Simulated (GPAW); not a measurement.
## CdSe (Cadmoselite): convergence and level of theory in optics

Aim: to see which settings the spectrum of CdSe (Cadmoselite) depends on, and what each costs. The cell comes from an older database entry, whose edges can differ from later determinations, mostly by under a per cent.

Calculated with GPAW 26.7.0; DFT, PBE, plane-wave PAW (GPAW data sets), scalar-relativistic, RPA, optical limit.

The database entry behind the starting cell differs from later determinations by our own check (inner coordinate of an old entry), so it need not match the best structure at ambient conditions.

**1. Set-up**

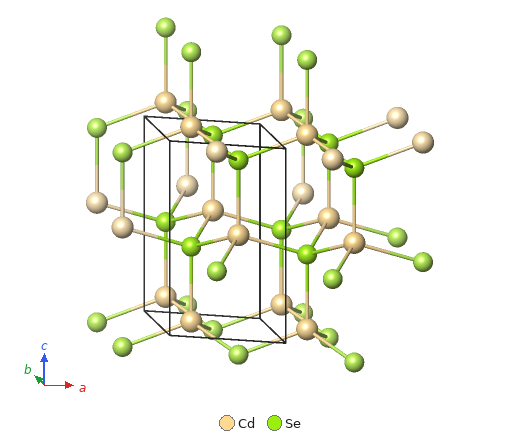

Start, viewed slightly off an axis; cadmium orange, selenium green. 2×2×1 cells are drawn. Some periodic images of atoms are drawn too.

**2. Ground state**

First the ground state: is it a metal or has it a gap?

This step: DFT, PBE, plane-wave PAW (GPAW data sets), scalar-relativistic, ground state (GPAW 26.7.0).

The input, gs.py:

```python
from ase import Atoms
from ase.dft.bandgap import bandgap
from gpaw import GPAW, PW, FermiDirac

atoms = Atoms(['Cd', 'Cd', 'Se', 'Se'],
              cell=[[4.300000000016, 0.000000000000, 0.000000000000],
                    [-2.150000000008, 3.723909236286, 0.000000000000],
                    [0.000000000000, 0.000000000000, 7.020000000000]],
              scaled_positions=[[0.666666666667, 0.333333333333, 0.500000000000],
                                [0.333333333333, 0.666666666667, 0.000000000000],
                                [0.666666666667, 0.333333333333, 0.885000000000],
                                [0.333333333333, 0.666666666667, 0.385000000000]],
              pbc=[True, True, True])
atoms.calc = GPAW(mode=PW(500), xc='PBE', kpts={'size': (6, 6, 3), 'gamma': True},
                  occupations=FermiDirac(0.05), maxiter=150, txt='gs.txt')
print('energy (eV)', atoms.get_potential_energy())
print('Fermi level (eV)', atoms.calc.get_fermi_level())
print('valence electrons', atoms.calc.get_number_of_electrons())
print('gap (eV)', bandgap(atoms.calc, output=None)[0])
print('direct gap (eV)', bandgap(atoms.calc, direct=True, output=None)[0])
atoms.calc.write('gs.gpw')
```

On the command line:

```bash
$ OMP_NUM_THREADS=1 python gs.py
```

Numbers of over 12 decimals in the logs are rounded to 6 here.

What it wrote:

```text
__  _  _
 | _ |_)|_||  |
 |__||  | ||/\| - 26.7.0

Versions:
  Python: 3.12.14
  ASE:    3.29.0
  Numpy:  2.5.5
  Scipy:  1.18.1
  Libxc:  7.0.0

Input parameters:
  mode=PW(ecut=500.0),
  kpts=MonkhorstPack(size=(6, 6, 3), gamma=True),
  maxiter=150,
  occupations=Occupations(name='fermi-dirac', width=0.05, fixmagmom=False),
  xc=XC(name='PBE')

Diagonalizing LCAO Hamiltonian
Converting LCAO to pw mode

            Se
[...]
|         10 |        -3.835 |     2.000 |
|         11 |        -3.553 |     2.000 |
[...]
|         24 |        10.605 |     0.000 |
|         25 |        11.333 |     0.000 |

Gap: 0.696 eV
Transition (v -> c):
  (s=0, k=0, n=17, [0.00, 0.00, 0.00]) -> (s=0, k=0, n=18, [0.00, 0.00, 0.00])
No difference between direct/indirect transitions

--- standard output ---
energy (eV) -11.289900
Fermi level (eV) 4.007016
valence electrons 36.0
gap (eV) 0.695550
direct gap (eV) 0.695550
[key lines of the parts left out:]
Converged in 8 steps
Free energy:     -11.289913
dipole moment: (0.000006, 0.000010, -18.329480)  # |e|*Ang
```

Run time: 18 s. Hardware: 1 thread of Arm Neoverse V2, shared host; peak memory 0.18 GiB.

This step gave:

| Item | Value |
| --- | --- |
| energy | -11.29 eV |
| Fermi energy | 4.007 eV |
| gap on the k-mesh | 0.6955 eV |
| direct gap on the mesh | 0.6955 eV |
| electrons | 36 |

There is a gap, 0.70 eV on this mesh (points off the mesh can give less), so no carriers' term is needed.

**3. Bands for the response**

The response needs many more empty bands than the density does.

This step: DFT, PBE, plane-wave PAW (GPAW data sets), scalar-relativistic, bands at fixed density (GPAW 26.7.0).

The input, nscf.py:

```python
from ase.dft.bandgap import bandgap
from gpaw import GPAW, FermiDirac

calc = GPAW('gs.gpw').fixed_density(kpts={'size': (9, 9, 5), 'gamma': True}, nbands=77, convergence={'bands': 71},
                                    occupations=FermiDirac(0.001), txt='nscf.txt')
print('gap (eV)', bandgap(calc, output=None)[0])
print('direct gap (eV)', bandgap(calc, direct=True, output=None)[0])
print('top band over the Fermi level (eV)', min(calc.get_eigenvalues(kpt=k)[70] for k in range(len(calc.get_ibz_k_points()))) - calc.get_fermi_level())
calc.write('full.gpw', mode='all')
```

On the command line:

```bash
$ OMP_NUM_THREADS=1 python nscf.py
```

What it wrote:

```text
Diagonalizing LCAO Hamiltonian
Converting LCAO to pw mode
convergence criteria:
- Maximum integral of absolute [eigenst]ate change: 4e-08 eV^2 / valence electron
maximum number of iterations: 150

SCF iterations
|iter     |      energy | eigst |  dens |
|iter:   1||             | +3.63 |       |
|iter:   2||             | +2.39 |       |
|iter:   3||             | +1.43 |       |
[...]
|iter:  19||             | -6.70 |       |
|iter:  20||             | -7.14 |       |
|iter:  21||             | -7.48c|       |
SCF steps: 21
  __  _  _
 | _ |_)|_||  |
 |__||  | ||/\| - 26.7.0

Versions:
  Python: 3.12.14
  ASE:    3.29.0
  Numpy:  2.5.5
  Scipy:  1.18.1
  Libxc:  7.0.0

Input parameters:
  mode=PW(ecut=500.0),
  convergence={'bands': 71},
  gpts=array([24, 24, 40]),
  kpts=MonkhorstPack(size=(9, 9, 5), gamma=True),
  maxiter=150,
  nbands=77,
  occupations=Occupations(name='fermi-dirac', width=0.001, fixmagmom=False),
  parallel={},
  xc=XC(name='PBE')

--- standard output ---
gap (eV) 0.695550
direct gap (eV) 0.695550
top band over the Fermi level (eV) 30.287670
```

Elapsed: 5.8 min, on 1 thread; peak memory 0.38 GiB.

**4. Dielectric function, RPA**

Local fields let the induced charge screen the field inside the cell, which as a rule lowers ε, most along directions where the density is uneven.

This step: DFT, PBE, plane-wave PAW (GPAW data sets), scalar-relativistic, RPA, optical limit (GPAW 26.7.0).

The input, df.py:

```python
from gpaw.response.df import DielectricFunction

df = DielectricFunction('full.gpw', frequencies={'type': 'nonlinear', 'domega0': 0.03, 'omega2': 8},
                        ecut=60,
                        eta=0.1,
                        nbands=71,
                        txt='df.txt')
for direction in ['x', 'z']:
    df.get_dielectric_function(xc='RPA', direction=direction, filename=f'df_{direction}.csv')
```

On the command line:

```bash
$ OMP_NUM_THREADS=1 python df.py
```

What it wrote:

```text
Using integrator: PointIntegrator
NonLinearFrequencyDescriptor(from 0.000 to 45.517 eV, 453 points)
Nonperiodic BCs:  [False False False]
Using integrator: PointIntegrator
NonLinearFrequencyDescriptor(from 0.000 to 45.517 eV, 453 points)
Nonperiodic BCs:  [False False False]

Calculating chi0 body with:
    Ground state adapter containing:
    Number of spins: 1
    Number of kpoints: 405
    Number of irreducible kpoints: 50
    Number of completely occupied states: 18
    Number of partially occupied states: 18

    Linear response parametrization:
    q_c: [0.0, 0.0, 0.0]
[...]
Calculating chi0 optical extensions with:
    Ground state adapter containing:
    Number of spins: 1
    Number of kpoints: 405
    Number of irreducible kpoints: 50
    Number of completely occupied states: 18
    Number of partially occupied states: 18

    Linear response parametrization:
    Number of frequency points: 453
    Planewave cutoff: 60.0
    Number of bands: 71
    Number of planewaves: 123
    Broadening (eta): 0.1
Integrating chi0 head and wings.

Symmetries of q_c:
    Direct symmetries (Uq -> q): 6
    Indirect symmetries (TUq -> q): 6
In total 12 allowed symmetries.

50 groups of equivalent kpoints. 87.654321% reduction.

Integral kind: spectral function wings
```

Elapsed: 40 s, on 1 thread; peak memory 0.57 GiB.

This step gave:

* electronic dielectric constant ε∞, mean over x, y and z (by symmetry where fewer were run): 8.195

The Im ε has structure finer than the step of the table below, so its rows give means over 1 eV, whole bins alone (the curve runs from 0 to 21.9 eV). Peaks (eV: height): E ∥ x 0.7: 5.76, 1.6: 3.86, 3.1: 4.89, 3.8: 7.09, 4.6: 8.82, 5.1: 6.43, 6.3: 6.83; E ∥ z 0.7: 6.07, 3.6: 8.29, 4.2: 11.2, 4.6: 9.92, 5.1: 5.64, 6.4: 6.58, 7.7: 5.54.

Sum at mesh points, not converged in k; values under the direct gap are tails of Lorentzian lines. Im ε against photon energy; means over each step:

```tsv
photon energy (eV)	E ∥ x	E ∥ z
1	1.87	1.96
2	2.24	2.22
3	3.49	2.88
4	6.11	7.78
5	6.06	5.50
6	5.65	4.96
7	4.85	4.76
8	4.05	3.97
9	2.36	2.21
10	1.58	1.65
11	1.34	1.18
12	0.958	0.919
13	0.747	0.763
14	0.748	0.869
15	0.583	0.642
16	0.524	0.523
17	0.460	0.433
18	0.480	0.397
19	0.417	0.392
20	0.392	0.396
21	0.403	0.431
```

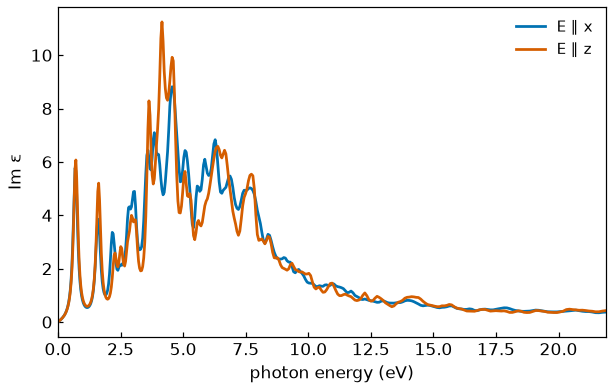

Im ε against photon energy.

**5. ALDA kernel**

The adiabatic LDA kernel adds short-range exchange and correlation to the response; in crystals it binds no excitons.

This step: DFT, PBE, plane-wave PAW (GPAW data sets), scalar-relativistic, linear-response TDDFT with the ALDA kernel, optical limit (GPAW 26.7.0).

df.py: that of step 4 with these lines changed.

```diff
@@ -8,2 +8,2 @@
 for direction in ['x', 'z']:
-    df.get_dielectric_function(xc='RPA', direction=direction, filename=f'df_{direction}.csv')
+    df.get_dielectric_function(xc='ALDA', direction=direction, filename=f'df_{direction}.csv')
```

On the command line:

```bash
$ OMP_NUM_THREADS=1 python df.py
```

What it wrote:

```text
Using integrator: PointIntegrator
NonLinearFrequencyDescriptor(from 0.000 to 45.517 eV, 453 points)
Nonperiodic BCs:  [False False False]
Using integrator: PointIntegrator
NonLinearFrequencyDescriptor(from 0.000 to 45.517 eV, 453 points)
Nonperiodic BCs:  [False False False]

Calculating chi0 body with:
    Ground state adapter containing:
    Number of spins: 1
    Number of kpoints: 405
    Number of irreducible kpoints: 50
    Number of completely occupied states: 18
    Number of partially occupied states: 18

    Linear response parametrization:
    q_c: [0.0, 0.0, 0.0]
[...]
Calculating chi0 optical extensions with:
    Ground state adapter containing:
    Number of spins: 1
    Number of kpoints: 405
    Number of irreducible kpoints: 50
    Number of completely occupied states: 18
    Number of partially occupied states: 18

    Linear response parametrization:
    Number of frequency points: 453
    Planewave cutoff: 60.0
    Number of bands: 71
    Number of planewaves: 123
    Broadening (eta): 0.1
Integrating chi0 head and wings.

Symmetries of q_c:
    Direct symmetries (Uq -> q): 6
    Indirect symmetries (TUq -> q): 6
In total 12 allowed symmetries.

50 groups of equivalent kpoints. 87.654321% reduction.

Integral kind: spectral function wings
```

The job ended after 54 s (1 thread; peak memory 1.4 GiB).

This step gave:

| Quantity | Value |
| --- | --- |
| electronic dielectric constant ε∞, mean over x, y and z (by symmetry where fewer were run) | 8.574 |

The Im ε, E ∥ x has structure finer than the step of the table below, so its rows give means over 1 eV, whole bins alone (the curve runs from 0 to 21.9 eV). Peaks (eV: height): base run 0.7: 5.76, 1.6: 3.86, 3.1: 4.89, 3.8: 7.09, 4.6: 8.82, 5.1: 6.43, 6.3: 6.83; ALDA kernel 0.7: 5.89, 1.6: 4.09, 3.0: 5.44, 3.8: 7.90, 4.5: 9.41, 5.1: 6.69, 6.3: 7.06.

The runs together, line E ∥ x. The Im ε, E ∥ x by photon energy; means over each step:

```tsv
photon energy (eV)	base run	ALDA kernel
1	1.87	1.93
2	2.24	2.42
3	3.49	3.91
4	6.11	6.82
5	6.06	6.28
6	5.65	5.89
7	4.85	5.04
8	4.05	4.01
9	2.36	2.33
10	1.58	1.58
11	1.34	1.38
12	0.958	0.919
13	0.747	0.758
14	0.748	0.761
15	0.583	0.590
16	0.524	0.529
17	0.460	0.464
18	0.480	0.470
19	0.417	0.417
20	0.392	0.400
21	0.403	0.403
```

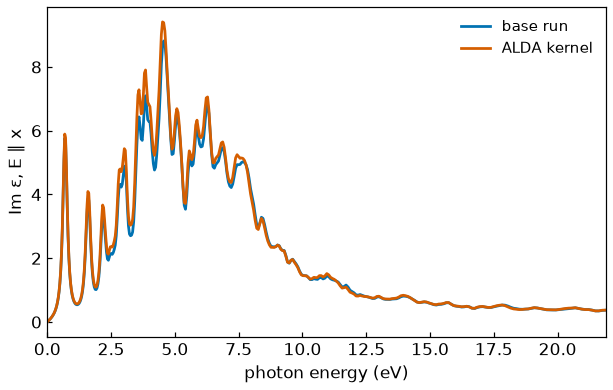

Im ε, E ∥ x, plotted against photon energy.

ε∞ goes from 8.19 to 8.57, at about the same cost with the bands' step included (this step alone took 54 s, against 40 s).

**6. Summary of results**

```yaml
electronic_dielectric_constant_eps_infinity_mean_over_x_y_and_z_by_symmetry_where_fewer_were_run_rpa: 8.19
```

ε∞ moves in “ALDA kernel” (+5 %). On the mesh the gap is 0.70 eV and the least direct gap 0.70 eV. In the base spectrum excitons and phonon-assisted transitions are missing; PBE gaps are as a rule too small, which pulls the onset down and ε∞ up. In this version of GPAW the matrix elements of the optical limit are incomplete, which can lower ε − 1 by up to a tenth where first-row anions or d states rule, and shift it by more in d metals. In the base run the sum runs over mesh points 0.19 Å⁻¹ apart with no interpolation, so peaks are partly noise of the mesh; over so small a direct gap single mesh points weigh heavily, so ε∞, n and their changes from run to run can be far off. Besides steps told in other documents, this task had 1 run with a known fault of program or setting; those not told in a step above aren't shown.

[Machine, clock and banner lines and Python warnings are left out of the logs.]

[Logs are printed without paths, hosts, clocks, repeated set-up lines and the standing remarks that a program may print on its own settings, such as how far it seeks lower states.]

[Hosts, paths, dates, database ids (printed as entryN), source tags and the programs' standing remarks are cut or masked in the printed files.]
